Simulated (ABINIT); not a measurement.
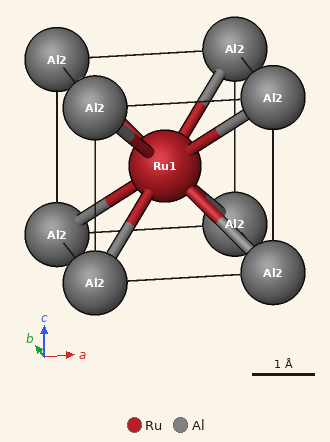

**Figure 1.** The structure as given in the input (ball-and-stick view of the cell of the calculation, seen slightly off an axis; atoms are numbered from 1 in the order of the input). An atom can appear more than once, as a periodic image. Near neighbours in the periodic cell (some may lie outside the picture): Ru has 8 Al at 2.58 Å; Al has 8 Ru at 2.58 Å.

Phonon calculation of AlRu (part 1 of 2)

System: AlRu (Pm-3m, 2 atoms in the cell).
Method: Kohn-Sham DFT of a periodic cell, PBEsol, PseudoDojo NC SR PBEsol v0.4.1 standard, no spin polarisation (ABINIT 10.8.3).

The structure derives from an entry of the Crystallography Open Database.

### The input
```
# Datasets
ndtset 2

# Pseudopotentials
pp_dirpath "./"
pseudos "Ru.upf, Al.upf"

# Structure
acell 2.97680975 2.97680975 2.97680975 Angstrom
rprim
     1.0000000000     0.0000000000     0.0000000000
     0.0000000000     1.0000000000     0.0000000000
     0.0000000000     0.0000000000     1.0000000000
ntypat 2
znucl 44 13
natom 2
typat 1 2
chkprim 0
chksymtnons 0
tolsym 1.0e-6
xred
            1/2            1/2            1/2
            0.0            0.0            0.0

# Plane-wave basis
ecut 1142.878222 eV
ecutsm 0.5

# k points
ngkpt 12 12 12
nshiftk 1
shiftk 0.0 0.0 0.0

# Exchange and correlation
ixc -116133

# Bands and occupations
nband 18
occopt 3
tsmear 0.00734986

# SCF cycle
nstep 80

# Output
prteig 0
prtebands 0
prtwf 0
prtden 0
prtpot 0

# Dataset 1: ground state
kptopt1 1
tolvrs1 1.0e-15
prtwf1 1
tolwfr1 1.0e-14
nbdbuf1 4
nline1 6

# Dataset 2: response at q = 0 to atomic displacements
rfphon2 1
rfatpol2 1 2
rfdir2 1 1 1
getwfk2 1
kptopt2 2
nqpt2 1
qpt2 0.0 0.0 0.0
tolvrs2 1.0e-9
```

### File mrgddb.in
```
merged_DDB
AlRu
2
runo_DS1_DDB
runo_DS2_DDB
```

### File anaddb.abi
```
ddb_filepath "merged_DDB"
output_file "anaddb.abo"
outdata_prefix "ana"
asr 2
chneut 0
dipdip 0
dieflag 0
enunit 0
eivec 1
nph1l 1
qph1l 0.0 0.0 0.0 1.0
```

Machine: 4 threads of Arm Neoverse V2, 24 GiB of memory available, shared host.

Run as:
```bash
mpirun --bind-to none -np 4 abinit run.abi > log 2>&1
mrgddb < mrgddb.in > mrgddb.log 2>&1
anaddb anaddb.abi > anaddb.log 2>&1
```

### Log
```
.Version 10.8.3 of ABINIT
 DATASET    1 : space group Pm -3 m (#221); Bravais cP (primitive cubic)
================================================================================
 Values of the parameters that define the memory need for DATASET  1.
     intxc =       0    ionmov =       0      iscf =       7    lmnmax =       6
     lnmax =       6     mgfft =      36  mpssoang =       3    mqgrid =    3001
     natom =       2  nloc_mem =       1    nspden =       1   nspinor =       1
    nsppol =       1      nsym =      48    n1xccc =    2501    ntypat =       2
    occopt =       3   xclevel =       2
       mpw =        2332          nfft =       46656          nkpt =          84
================================================================================
================================================================================

 DATASET    2 : space group Pm -3 m (#221); Bravais cP (primitive cubic)
================================================================================
 Values of the parameters that define the memory need for DATASET  2 (RF).
     intxc =       0      iscf =       7    lmnmax =       6     lnmax =       6
     mgfft =      36  mpssoang =       3    mqgrid =    3001     natom =       2
  nloc_mem =       1    nspden =       1   nspinor =       1    nsppol =       1
      nsym =      48    n1xccc =    2501    ntypat =       2    occopt =       3
   xclevel =       2
      nfft =       46656          nkpt =         868
================================================================================
================================================================================

--------------------------------------------------------------------------------
------------- Echo of variables that govern the present computation ------------
--------------------------------------------------------------------------------
 -outvars: echo values of preprocessed input variables --------
            acell      5.6253551564E+00  5.6253551564E+00  5.6253551564E+00 Bohr
              amu      1.01070000E+02  2.69815390E+01
          chkprim           0
      chksymtnons           0
             ecut      4.20000000E+01 Hartree
           ecutsm      5.00000000E-01 Hartree
           getwfk1          0
           getwfk2          1
                       outvar_i_n : Printing only first  50 k-points.
              ixc     -116133
           jdtset        1    2
                       outvar_i_n : Printing only first  50 k-points.
           kptopt1          1
           kptopt2          2
         kptrlatt       12    0    0      0   12    0      0    0   12
          kptrlen      6.75042619E+01
            natom           2
            nband1         18
            nband2         18
           nbdbuf1          4
           nbdbuf2          2
           ndtset           2
            ngfft          36      36      36
             nkpt1         84
             nkpt2        868
            nline1          6
            nline2          4
             nqpt1          0
             nqpt2          1
            nstep          80
             nsym          48
           ntypat           2
                       prtocc : prtvol=0, do not print more k-points.
                       prtocc : prtvol=0, do not print more k-points.
           occopt           3
        optdriver1          0
        optdriver2          1
           prtden           0
        prtebands           0
           prteig           0
            prtwf1          1
            prtwf2          0
           rfphon1          0
           rfphon2          1
          spgroup         221
           tolsym      1.00000000E-06
           tolvrs1     1.00000000E-15
           tolvrs2     1.00000000E-09
           tolwfr1     1.00000000E-14
           tolwfr2     0.00000000E+00
           tsmear      7.34986000E-03 Hartree
            typat      1  2
                       outvars : Printing only first  50 k-points.
           xangst      1.4884048750E+00  1.4884048750E+00  1.4884048750E+00
                       0.0000000000E+00  0.0000000000E+00  0.0000000000E+00
            xcart      2.8126775782E+00  2.8126775782E+00  2.8126775782E+00
                       0.0000000000E+00  0.0000000000E+00  0.0000000000E+00
             xred      5.0000000000E-01  5.0000000000E-01  5.0000000000E-01
                       0.0000000000E+00  0.0000000000E+00  0.0000000000E+00
            znucl       44.00000   13.00000

================================================================================

 chkinp: Checking input parameters for consistency, jdtset=   1.

 chkinp: Checking input parameters for consistency, jdtset=   2.

================================================================================
== DATASET  1 ==================================================================

--- !DatasetInfo
iteration_state: {dtset: 1, }
dimensions: {natom: 2, nkpt: 84, mband: 18, nsppol: 1, nspinor: 1, nspden: 1, mpw: 2332, }
cutoff_energies: {ecut:  42.0, pawecutdg:  -1.0, }
electrons: {nelect:   1.90000000E+01, charge:   0.00000000E+00, occopt:   3.00000000E+00, tsmear:   7.34986000E-03, }
meta: {optdriver: 0, ionmov: 0, optcell: 0, iscf: 7, paral_kgb: 0, }
...

 Real(R)+Recip(G) space primitive vectors, cartesian coordinates (Bohr,Bohr^-1):
 R(1)=  5.6253552  0.0000000  0.0000000  G(1)=  0.1777666  0.0000000  0.0000000
 R(2)=  0.0000000  5.6253552  0.0000000  G(2)=  0.0000000  0.1777666  0.0000000
 R(3)=  0.0000000  0.0000000  5.6253552  G(3)=  0.0000000  0.0000000  0.1777666
 Unit cell volume ucvol=  1.7801223E+02 bohr^3
 Angles (23,13,12)=  9.00000000E+01  9.00000000E+01  9.00000000E+01 degrees

 getcut: wavevector=  0.0000  0.0000  0.0000  ngfft=  36  36  36
         ecut(hartree)=     42.000   => boxcut(ratio)=   2.19363

--- Pseudopotential description ------------------------------------------------
- pspini: atom type   1  psp file is ./Ru.upf
  44.00000  16.00000  180301                  znucl, zion, pspdat
12 -116133 2 -1 1584                          pspcod,pspxc,lmax,lloc,mmax
     nproj     2     2     2

- pspini: atom type   2  psp file is ./Al.upf
  13.00000   3.00000  180301                  znucl, zion, pspdat
12 -116133 2 -1 1876                          pspcod,pspxc,lmax,lloc,mmax
     nproj     2     2     2

   3.97650626E+02                                ecore*ucvol(ha*bohr**3)
--------------------------------------------------------------------------------

================================================================================

--- !BeginCycle
iteration_state: {dtset: 1, }
solver: {iscf: 7, nstep: 80, nline: 6, wfoptalg: 0, }
tolerances: {tolwfr: 1.00E-14, tolvrs: 1.00E-15, }
...

     iter   Etot(hartree)      deltaE(h)  residm     vres2
 ETOT  1  -103.28864180828    -1.033E+02 8.828E-02 3.101E+02
 ETOT  2  -103.19386132937     9.478E-02 2.271E-05 9.741E+02
 ETOT  3  -103.39438933716    -2.005E-01 2.122E-03 2.175E-01
 ETOT  4  -103.39445808807    -6.875E-05 2.715E-05 3.874E-03
 ETOT  5  -103.39445892041    -8.323E-07 2.686E-08 1.018E-04
 ETOT  6  -103.39445893697    -1.656E-08 2.888E-10 3.281E-07
 ETOT  7  -103.39445893701    -3.739E-11 2.280E-12 7.779E-09
 ETOT  8  -103.39445893701    -6.835E-12 2.079E-14 5.298E-11
 ETOT  9  -103.39445893701     2.274E-12 9.471E-15 2.597E-12
 ETOT 10  -103.39445893702    -3.041E-12 9.497E-15 1.706E-13
 ETOT 11  -103.39445893701     2.885E-12 9.506E-15 1.930E-16

 At SCF step   11  max residual=  9.51E-15 < tolwfr=  1.00E-14 AND vres2   =  1.93E-16 < tolvrs=  1.00E-15 =>converged.

 Cartesian components of stress tensor (hartree/bohr^3)
  sigma(1 1)= -2.31184915E-05  sigma(3 2)=  0.00000000E+00
  sigma(2 2)= -2.31184915E-05  sigma(3 1)=  0.00000000E+00
  sigma(3 3)= -2.31184915E-05  sigma(2 1)=  0.00000000E+00

--- !ResultsGS
iteration_state: {dtset: 1, }
comment   : Summary of ground state results
lattice_vectors:
- [  5.6253552,   0.0000000,   0.0000000, ]
- [  0.0000000,   5.6253552,   0.0000000, ]
- [  0.0000000,   0.0000000,   5.6253552, ]
lattice_lengths: [   5.62536,    5.62536,    5.62536, ]
lattice_angles: [ 90.000,  90.000,  90.000, ] # degrees, (23, 13, 12)
lattice_volume:   1.7801223E+02
convergence: {deltae:  2.885E-12, res2:  1.930E-16, residm:  9.506E-15, diffor: null, }
etotal    :  -1.03394459E+02
entropy   :   0.00000000E+00
fermie    :   4.86185398E-01
cartesian_stress_tensor: # hartree/bohr^3
- [ -2.31184915E-05,   0.00000000E+00,   0.00000000E+00, ]
- [  0.00000000E+00,  -2.31184915E-05,   0.00000000E+00, ]
- [  0.00000000E+00,   0.00000000E+00,  -2.31184915E-05, ]
pressure_GPa:   6.8017E-01
xred      :
- [  5.0000E-01,   5.0000E-01,   5.0000E-01, Ru]
- [  0.0000E+00,   0.0000E+00,   0.0000E+00, Al]
cartesian_forces: # hartree/bohr
- [ -0.00000000E+00,  -0.00000000E+00,  -0.00000000E+00, ]
- [ -0.00000000E+00,  -0.00000000E+00,  -0.00000000E+00, ]
force_length_stats: {min:   0.00000000E+00, max:   0.00000000E+00, mean:   0.00000000E+00, }
...

 Integrated electronic density in atomic spheres:
 ------------------------------------------------
 Atom  Sphere_radius  Integrated_density
    1        2.00000         12.96679438
    2        2.00000          0.99567890
================================================================================

 ----iterations are completed or convergence reached----

 Mean square residual over all n,k,spin=   16.072E-16; max=  95.062E-16
 reduced coordinates (array xred) for    2 atoms
       0.500000000000      0.500000000000      0.500000000000
       0.000000000000      0.000000000000      0.000000000000
 rms dE/dt=  0.0000E+00; max dE/dt=  0.0000E+00; dE/dt below (all hartree)
    1       0.000000000000      0.000000000000      0.000000000000
    2       0.000000000000      0.000000000000      0.000000000000

 cartesian coordinates (angstrom) at end:
    1      1.48840487500000     1.48840487500000     1.48840487500000
    2      0.00000000000000     0.00000000000000     0.00000000000000

 cartesian forces (hartree/bohr) at end:
    1     -0.00000000000000    -0.00000000000000    -0.00000000000000
    2     -0.00000000000000    -0.00000000000000    -0.00000000000000
 frms,max,avg= 0.0000000E+00 0.0000000E+00   0.000E+00  0.000E+00  0.000E+00 h/b

 cartesian forces (eV/Angstrom) at end:
    1     -0.00000000000000    -0.00000000000000    -0.00000000000000
    2     -0.00000000000000    -0.00000000000000    -0.00000000000000
 frms,max,avg= 0.0000000E+00 0.0000000E+00   0.000E+00  0.000E+00  0.000E+00 e/A
 length scales=  5.625355156432  5.625355156432  5.625355156432 bohr
              =  2.976809750000  2.976809750000  2.976809750000 angstroms
 Fermi (or HOMO) energy (hartree) =   0.48619   Average Vxc (hartree)=  -0.46996
 Eigenvalues (hartree) for nkpt=  84  k points:
 kpt#   1, nband= 18, wtk=  0.00058, kpt=  0.0000  0.0000  0.0000 (reduced coord)
  -2.15272   -1.04916   -1.04916   -1.04916    0.12477    0.34880    0.34880    0.49104
   0.49104    0.49104    0.70978    0.70978    0.70978    0.89135    0.89135    1.04671
   1.21563    1.21563
      occupation numbers for kpt#   1
   2.00000    2.00000    2.00000    2.00000    2.00000    2.00000    2.00000    0.68153
   0.68153    0.68153    0.00000    0.00000    0.00000    0.00000    0.00000    0.00000
   0.00000    0.00000
 prteigrs : prtvol=0 or 1, do not print more k-points.
```
